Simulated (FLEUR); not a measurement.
# How the volume moves the moments of EuO

Aim: follow the moments and order energies of EuO as the volume changes.

Program: FLEUR MaX-R8.1. Level of theory: LDA (VWN) with U = 6 eV on Eu f; all-electron FLAPW, Dirac cores, scalar-relativistic bands. Results are calculated unless marked as measured.

## Step 1: The structure

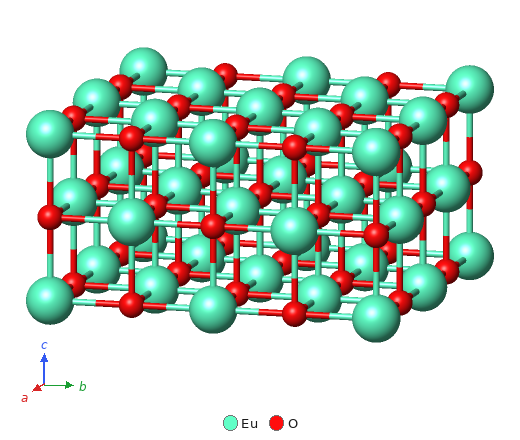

Start, viewed slightly off an axis; europium green, oxygen red. 2×2×1 cells are drawn. This picture shows the conventional cell, with its axes. Some periodic images of atoms are drawn too.

As a file:

```
Eu O
1.0
     0.00000    2.57195    2.57195
     2.57195    0.00000    2.57195
     2.57195    2.57195    0.00000
Eu O
1 1
Direct
  0.00000 0.00000 0.00000
  0.50000 0.50000 0.50000
```

## Step 2: Factor 1, start ferro +

The scan starts at the cell as given. The U counters the self-interaction that shrinks the moments of a localised shell.

All lengths change alike; the factor is that of the volume. Atoms keep their fractional places. Spheres, Kmax and the mesh are the same at all points, the spheres being those of the tightest cell. The file n_mmp_mat seeds the f occupations with whole cubic orbitals by Hund's first rule, so that the U acts from the first pass. inpgen writes inp.xml from crystal.txt; cutoffs, mixing, functional, smearing and local orbitals are then set in the file. The k list default-1 (kpts.xml, not shown) is a Γ-centred 8×8×8 mesh; where the ranks do not divide the number of points, some are split in two of half the weight.

Input file inp.xml:

```
<?xml version="1.0" encoding="UTF-8" standalone="no"?>
<fleurInput fleurInputVersion="0.39">
   <comment>
      EuO
   </comment>
   <calculationSetup>
      <cutoffs Kmax="3.66" Gmax="11.0" GmaxXC="11.0" numbands="0"/>
      <scfLoop itmax="110" minDistance="0.0001" maxIterBroyd="15" imix="Anderson" alpha="0.05" precondParam="0.0" spinf="2.0" sdNocoIR="T"/>
      <coreElectrons ctail="T" frcor="F" kcrel="0" coretail_lmax="0"/>
      <xcFunctional name="vwn" relativisticCorrections="F"/>
      <magnetism jspins="2"/>
      <soc l_soc="F" theta="0.0" phi="0.0" spav="F"/>
      <expertModes spex="0" secvar="F"/>
      <geometryOptimization l_f="F" forcealpha="1.0" forcemix="BFGS" epsdisp="0.00001" epsforce="0.00001"/>
      <ldaU l_linMix="F" mixParam="0.05" spinf="1.0"/>
   </calculationSetup>
   <cell>
      <bzIntegration valenceElectrons="23.0" mode="hist" fermiSmearingEnergy="0.00183747">
         <kPointListSelection listName="default-1"/>
         <xi:include xmlns:xi="http://www.w3.org/2001/XInclude" href="kpts.xml"> </xi:include>
      </bzIntegration>
      <xi:include xmlns:xi="http://www.w3.org/2001/XInclude" href="sym.xml"> </xi:include>
      <bulkLattice scale="1.0">
         <bravaisMatrix>
            <row-1>    0.0000000000000000     4.8602811061649698     4.8602811061649698</row-1>
            <row-2>    4.8602811061649698     0.0000000000000000     4.8602811061649698</row-2>
            <row-3>    4.8602811061649698     4.8602811061649698     0.0000000000000000</row-3>
         </bravaisMatrix>
      </bulkLattice>
   </cell>
   <atomSpecies>
      <species name="Europium (7.000" element="Eu" atomicNumber="63">
         <mtSphere radius="2.8" gridPoints="925" logIncrement="0.014"/>
         <atomicCutoffs lmax="10" lnonsphr="8"/>
         <electronConfig flipSpins="F">
            <coreConfig>(1s1/2) (2s1/2) (2p1/2) (2p3/2) (3s1/2) (3p1/2) (3p3/2) (4s1/2) (3d3/2) (3d5/2) (4p1/2) (4p3/2) (4d3/2) (4d5/2)</coreConfig>
            <valenceConfig>(5s1/2) (5p1/2) (5p3/2) (6s1/2) (4f5/2) (4f7/2)</valenceConfig>
            <stateOccupation state="(4f5/2)" spinUp="3.0" spinDown="0.0"/>
            <stateOccupation state="(4f7/2)" spinUp="4.0" spinDown="0.0"/>
         </electronConfig>
         <energyParameters s="6" p="6" d="5" f="4"/>
         <ldaU l="3" U="6.0" J="0.0" l_amf="F"/>
         <lo type="SCLO" l="0" n="5" eDeriv="0"/>
         <lo type="SCLO" l="1" n="5" eDeriv="0"/>
      </species>
      <species name="Oxygen (O)" element="O" atomicNumber="8">
         <mtSphere radius="1.64" gridPoints="543" logIncrement="0.02"/>
         <atomicCutoffs lmax="6" lnonsphr="4"/>
         <electronConfig flipSpins="F">
            <coreConfig>(1s1/2)</coreConfig>
            <valenceConfig>(2s1/2) (2p1/2) (2p3/2)</valenceConfig>
            <stateOccupation state="(2p1/2)" spinUp="0.666667" spinDown="0.666667"/>
            <stateOccupation state="(2p3/2)" spinUp="1.333333" spinDown="1.333333"/>
         </electronConfig>
         <energyParameters s="2" p="2" d="3" f="4"/>
      </species>
   </atomSpecies>
   <atomGroups>
      <atomGroup species="Europium (7.000">
         <relPos label="                   1">.0000000000 .0000000000 .0000000000</relPos>
         <force calculate="T" relaxXYZ="TTT"/>
      </atomGroup>
      <atomGroup species="Oxygen (O)">
         <relPos label="                   2">1.000/2.000 1.000/2.000 1.000/2.000</relPos>
         <force calculate="T" relaxXYZ="TTT"/>
      </atomGroup>
   </atomGroups>
   <output dos="F" band="F" slice="F">
      <bandDOS minEnergy="-.5*Htr" maxEnergy="0.5*Htr" sigma="0.015" storeEVData="T"/>
      <plotting iplot="0" polar="F">
         <plot TwoD="T" vec1="  1.0  0.0  0.0" vec2="  0.0  1.0  0.0" vec3="  0.0  0.0  1.0" zero="  0.0  0.0  0.0" file="plot"/>
      </plotting>
      <moessbauerParams electricFieldGradient="F" isomerShift="F" coreHyperfine="F" valenceHyperfine="F"/>
   </output>
</fleurInput>
```

Input file crystal.txt:

```
EuO
&input film=F cartesian=F /
0.00000000000  2.57195000000  2.57195000000
2.57195000000  0.00000000000  2.57195000000
2.57195000000  2.57195000000  0.00000000000
1.8897261246
1.0 1.0 1.0

2
63 0.00000000000  0.00000000000  0.00000000000 : 7.000
8 0.50000000000  0.50000000000  0.50000000000

&kpt div1=8 div2=8 div3=8 gamma=T /
```

Launch:

```console
$ OMP_NUM_THREADS=1 inpgen -f crystal.txt > inpgen.log  # inp.xml is then edited as shown
$ OMP_NUM_THREADS=1 mpirun -n 4 fleur_MPI > fleur.log
```

Output:

```text
Welcome to FLEUR        (www.flapw.de)
      MaX-Release 8.1          (www.max-centre.eu)

 ========== k-point set info ==========
 Selected k-point list: default-1
 k-point list type: mesh
 0 x 0 x 0
 Number of k points: 32

 ------------Calculation Setup---------------------------
 Number of MPI-tasks      :            4
 Number of PE/node        :            4
 Number of OMP-threads    :            1
 k-points in parallel     :            4
 pe's per k-point         :            1
 No of k-point loops      :            8
 Eigenvalue solver        :       lapack
 Number of basis functions:          212
 Approximate size of matrices (H+S) per k-point:         0.001 GB
 --------------------------------------------------------
 Iteration:     1   Distance:      19.31472621 me/bohr^3
 Iteration:     2   Distance:      15.80360858 me/bohr^3
 Iteration:     3   Distance:       6.35756298 me/bohr^3
 Iteration:     4   Distance:       5.77223963 me/bohr^3
 Iteration:     5   Distance:       3.82564402 me/bohr^3
 Iteration:     6   Distance:       0.91805583 me/bohr^3
 Iteration:     7   Distance:       0.61938101 me/bohr^3
 Iteration:     8   Distance:       0.13009859 me/bohr^3
 Iteration:     9   Distance:       0.11940986 me/bohr^3
 Iteration:    10   Distance:       0.09355995 me/bohr^3
 Iteration:    11   Distance:       0.04891490 me/bohr^3
 Iteration:    12   Distance:       0.00980846 me/bohr^3
 Iteration:    13   Distance:       0.01229809 me/bohr^3
 Iteration:    14   Distance:       0.00097373 me/bohr^3
 Iteration:    15   Distance:       0.00024900 me/bohr^3
 Iteration:    16   Distance:       0.00023575 me/bohr^3
 Iteration:    17   Distance:       0.00015049 me/bohr^3
 Iteration:    18   Distance:       0.00003071 me/bohr^3

 ********************************************************************
 Run finished successfully
 Stop message:
   all done
 ********************************************************************

--- out.xml (last complete iteration) ---
<iteration numberForCurrentRun="   18" overallNumber="   18">
         [... left out ...]
         <bandgap value="0.1842788266" units="eV"/>
         <sumValenceSingleParticleEnergies value="-1.6853352727" units="Htr"/>
         <FermiEnergy value="0.3076415209" units="Htr"/>
         <valenceDensity>
            <mtCharges spin="1">
               <mtCharge atomType="1" total="11.1187076" s="1.0482757" p="2.9495324" d="0.2353640" f="6.8763774"/>
               <mtCharge atomType="2" total="2.5491125" s="0.7981038" p="1.7473587" d="0.0031141" f="0.0004560"/>
            </mtCharges>
            <mtCharges spin="2">
               <mtCharge atomType="1" total="4.1749109" s="1.0398108" p="2.9169725" d="0.1721538" f="0.0367385"/>
               <mtCharge atomType="2" total="2.6375605" s="0.8042353" p="1.8316417" d="0.0014076" f="0.0002293"/>
            </mtCharges>
            <spinDependentCharge spin="1" total="15.0000000" interstitial="1.3321800" mtSpheres="13.6678200"/>
            <spinDependentCharge spin="2" total="8.0000000" interstitial="1.1875286" mtSpheres="6.8124714"/>
            <totalCharge value="23.0000000000"/>
         </valenceDensity>
         [... left out ...]
         <magneticMomentsInMTSpheres units="muBohr">
            <globalMagMoment atomType="1" vec="0.00000   0.00000   6.94380"/>
            <localMagMoment atomType="1" vec="0.00000   0.00000   6.94380"/>
            <globalMagMoment atomType="2" vec="0.00000   0.00000  -0.08845"/>
            <localMagMoment atomType="2" vec="0.00000   0.00000  -0.08845"/>
         </magneticMomentsInMTSpheres>
         [... left out ...]
         <totalEnergy value="   -10920.0418475997" units="Htr">
            <sumOfEigenvalues value="    -6701.5152610401">
               <coreElectrons value="-6699.8299257674"/>
               <valenceElectrons value="-1.6853352727"/>
            </sumOfEigenvalues>
            <densityCoulombPotentialIntegral value="-18241.1533258547"/>
            <densityEffectivePotentialIntegral value="-18565.4091079269"/>
            <chargeDenXCDenIntegral value="-244.4273096252"/>
            <FockExchangeEnergyValence value="0.0000000000"/>
            <FockExchangeEnergyCore value="0.0000000000"/>
         [... left out ...]
            <dftUCorrection value="-0.7447646666"/>
            <tkbTimesEntropy value="0.0000190220"/>
            <freeEnergy value="-10920.0418666218"/>
            <extrapolationTo0K value="-10920.0418571108"/>
         </totalEnergy>
         [... left out ...]
         <ldaUDensityMatrixConvergence>
            <distance spin="1" distance="0.000000"/>
            <distance spin="2" distance="0.000000"/>
         </ldaUDensityMatrixConvergence>
         <densityConvergence units="me/bohr^3">
            <chargeDensity spin="1" distance="0.0000181429"/>
            <chargeDensity spin="2" distance="0.0000206241"/>
            <overallChargeDensity distance="0.0000237855"/>
            <spinDensity distance="0.0000307129"/>
         </densityConvergence>
      </iteration>
```

Wall time 7.9 s (4 MPI ranks of Arm Neoverse V2, shared host); peak memory 0.19 GiB.

Spin moment in the muffin-tin sphere by atom:

```
atom  spin moment in the muffin-tin sphere (μB)
 Eu1                                       6.94
  O2                                      -0.09
```

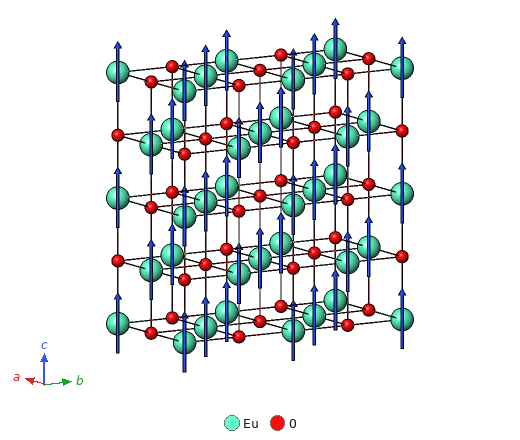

Spin moment in the muffin-tin sphere as arrows, the longest 6.94 μB. Up and down stand for the sign. Arrows give size and sign along the axis of quantisation, drawn up and down the page. 1×2×2 conventional cells are drawn. Some periodic images of atoms are drawn too.

This step gave:

```
free energy                                                       : -297149.4771 eV
program's band gap on this mesh (in a metal only a level spacing) : 0.1843 eV
magnetization                                                     : 7 μB
final state                                                       : ferromagnetic, with opposed induced moments
```

After 18 cycles the largest moment stands at 6.94 μB.

## Step 3: Factor 1, start antiferro q=(0,1/2,1/2) +-

The k list default-1 (kpts.xml, not shown) is a Γ-centred 8×4×8 mesh.

Changes to inp.xml since step 2:

```diff
@@ -17,3 +17,3 @@
    <cell>
-      <bzIntegration valenceElectrons="23.0" mode="hist" fermiSmearingEnergy="0.00183747">
+      <bzIntegration valenceElectrons="46.0" mode="hist" fermiSmearingEnergy="0.00183747">
          <kPointListSelection listName="default-1"/>
@@ -25,4 +25,4 @@
             <row-1>    0.0000000000000000     4.8602811061649698     4.8602811061649698</row-1>
-            <row-2>    4.8602811061649698     0.0000000000000000     4.8602811061649698</row-2>
-            <row-3>    4.8602811061649698     4.8602811061649698     0.0000000000000000</row-3>
+            <row-2>    9.7205622123299396     0.0000000000000000     9.7205622123299396</row-2>
+            <row-3>    9.7205622123299396     4.8602811061649698     4.8602811061649698</row-3>
          </bravaisMatrix>
@@ -39,2 +39,16 @@
             <stateOccupation state="(4f7/2)" spinUp="4.0" spinDown="0.0"/>
+         </electronConfig>
+         <energyParameters s="6" p="6" d="5" f="4"/>
+         <ldaU l="3" U="6.0" J="0.0" l_amf="F"/>
+         <lo type="SCLO" l="0" n="5" eDeriv="0"/>
+         <lo type="SCLO" l="1" n="5" eDeriv="0"/>
+      </species>
+      <species name="Europium (-7.000" element="Eu" atomicNumber="63">
+         <mtSphere radius="2.8" gridPoints="925" logIncrement="0.014"/>
+         <atomicCutoffs lmax="10" lnonsphr="8"/>
+         <electronConfig flipSpins="F">
+            <coreConfig>(1s1/2) (2s1/2) (2p1/2) (2p3/2) (3s1/2) (3p1/2) (3p3/2) (4s1/2) (3d3/2) (3d5/2) (4p1/2) (4p3/2) (4d3/2) (4d5/2)</coreConfig>
+            <valenceConfig>(5s1/2) (5p1/2) (5p3/2) (6s1/2) (4f5/2) (4f7/2)</valenceConfig>
+            <stateOccupation state="(4f5/2)" spinUp="0.0" spinDown="3.0"/>
+            <stateOccupation state="(4f7/2)" spinUp="0.0" spinDown="4.0"/>
          </electronConfig>
@@ -62,4 +76,12 @@
       </atomGroup>
+      <atomGroup species="Europium (-7.000">
+         <relPos label="                   2">.0000000000 1.000/2.000 .0000000000</relPos>
+         <force calculate="T" relaxXYZ="TTT"/>
+      </atomGroup>
       <atomGroup species="Oxygen (O)">
-         <relPos label="                   2">1.000/2.000 1.000/2.000 1.000/2.000</relPos>
+         <relPos label="                   3">1.000/2.000 .0000000000 1.000/2.000</relPos>
+         <force calculate="T" relaxXYZ="TTT"/>
+      </atomGroup>
+      <atomGroup species="Oxygen (O)">
+         <relPos label="                   4">1.000/2.000 1.000/2.000 1.000/2.000</relPos>
          <force calculate="T" relaxXYZ="TTT"/>
```

Input file crystal.txt:

```
EuO
&input film=F cartesian=F /
0.00000000000  2.57195000000  2.57195000000
5.14390000000  0.00000000000  5.14390000000
5.14390000000  2.57195000000  2.57195000000
1.8897261246
1.0 1.0 1.0

4
63 0.00000000000  0.00000000000  0.00000000000 : 7.000
63 0.00000000000  0.50000000000  0.00000000000 : -7.000
8 0.50000000000  0.00000000000  0.50000000000
8 0.50000000000  0.50000000000  0.50000000000

&kpt div1=8 div2=4 div3=8 gamma=T /
```

Output:

```text
[banner, memory and clock lines left out]
Welcome to FLEUR        (www.flapw.de)
      MaX-Release 8.1          (www.max-centre.eu)

 ========== k-point set info ==========
 Selected k-point list: default-1
 k-point list type: mesh
 0 x 0 x 0
 Number of k points: 80

 [... set-up left out ...]
 Iteration:     1   Distance:      19.22815265 me/bohr^3
 Iteration:     2   Distance:      15.76971023 me/bohr^3
 Iteration:     3   Distance:       6.35685071 me/bohr^3
 Iteration:     4   Distance:       5.70113361 me/bohr^3
 Iteration:     5   Distance:       3.80468488 me/bohr^3
 Iteration:     6   Distance:       0.93484209 me/bohr^3
 Iteration:     7   Distance:       0.90966425 me/bohr^3
 Iteration:     8   Distance:       0.47200972 me/bohr^3
[... lines left out ...]
 Iteration:    12   Distance:       0.01182521 me/bohr^3
 Iteration:    13   Distance:       0.00562290 me/bohr^3
 Iteration:    14   Distance:       0.00068493 me/bohr^3
 Iteration:    15   Distance:       0.00021044 me/bohr^3
 Iteration:    16   Distance:       0.00016698 me/bohr^3
 Iteration:    17   Distance:       0.00003990 me/bohr^3

 ********************************************************************
 Run finished successfully
 Stop message:
   all done
 ********************************************************************

--- out.xml (last complete iteration) ---
<iteration numberForCurrentRun="   17" overallNumber="   17">
         [... left out ...]
         <bandgap value="0.5844553455" units="eV"/>
         <sumValenceSingleParticleEnergies value="-3.3240193164" units="Htr"/>
         <FermiEnergy value="0.3117954425" units="Htr"/>
         [... left out ...]
         <magneticMomentsInMTSpheres units="muBohr">
            <globalMagMoment atomType="1" vec="0.00000   0.00000   6.91190"/>
            <globalMagMoment atomType="2" vec="0.00000   0.00000  -6.91190"/>
            <globalMagMoment atomType="3" vec="0.00000   0.00000   0.02968"/>
            <globalMagMoment atomType="4" vec="0.00000   0.00000  -0.02968"/>
         </magneticMomentsInMTSpheres>
         [... left out ...]
         <totalEnergy value="   -21840.0821024757" units="Htr">
            <sumOfEigenvalues value="   -13402.7256980818">
               <coreElectrons value="-13399.4016787654"/>
               <valenceElectrons value="-3.3240193164"/>
            </sumOfEigenvalues>
         [... left out ...]
            <freeEnergy value="-21840.0821049117"/>
            <extrapolationTo0K value="-21840.0821036937"/>
         </totalEnergy>
         [... left out ...]
         <ldaUDensityMatrixConvergence>
            <distance spin="1" distance="0.000001"/>
            <distance spin="2" distance="0.000001"/>
         </ldaUDensityMatrixConvergence>
         <densityConvergence units="me/bohr^3">
            <chargeDensity spin="1" distance="0.0000258584"/>
            <chargeDensity spin="2" distance="0.0000258584"/>
            <overallChargeDensity distance="0.0000399006"/>
            <spinDensity distance="0.0000329024"/>
         </densityConvergence>
      </iteration>
```

Run time: 58 s. Hardware: 4 MPI ranks; peak memory 0.42 GiB.

Spin moment in the muffin-tin sphere by atom:

```
atom  spin moment in the muffin-tin sphere (μB)
 Eu1                                       6.91
 Eu2                                      -6.91
  O3                                       0.03
  O4                                      -0.03
```

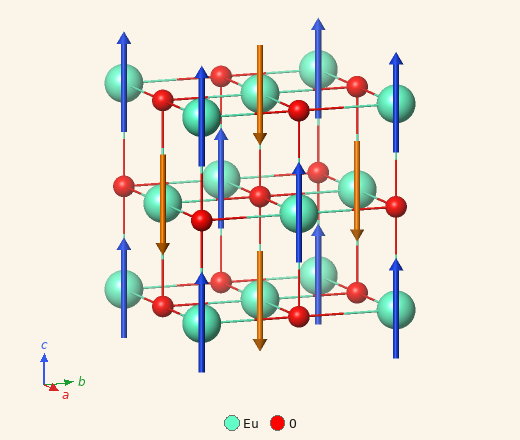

Spin moment in the muffin-tin sphere as arrows, the longest 6.91 μB. Up and down stand for the sign. Arrows give size and sign along the axis of quantisation, drawn up and down the page. The two directions have two colours. Some periodic images of atoms are drawn too.

This step gave:

| Property | Result |
| --- | --- |
| free energy | -594298.9098 eV |
| program's band gap on this mesh (in a metal only a level spacing) | 0.5845 eV |
| magnetization | 0 μB |
| final state | antiferromagnetic |

After 17 cycles the largest moment stands at 6.91 μB.

(Part 1 of 2 ends here.)

[Logs and program files are shortened in this print: banners, set-up blocks, solver, clock and traceback lines can be left out without a mark of their own.]

[Logs are printed without paths, hosts, clocks, repeated set-up lines and the standing remarks that a program may print on its own settings, such as how far it seeks lower states.]

[Hosts, paths, dates, database ids (printed as entryN), source tags and the programs' standing remarks are cut or masked in the printed files.]

[Where a cell is said to come from a database of computed structures, the database is the Materials Project.]
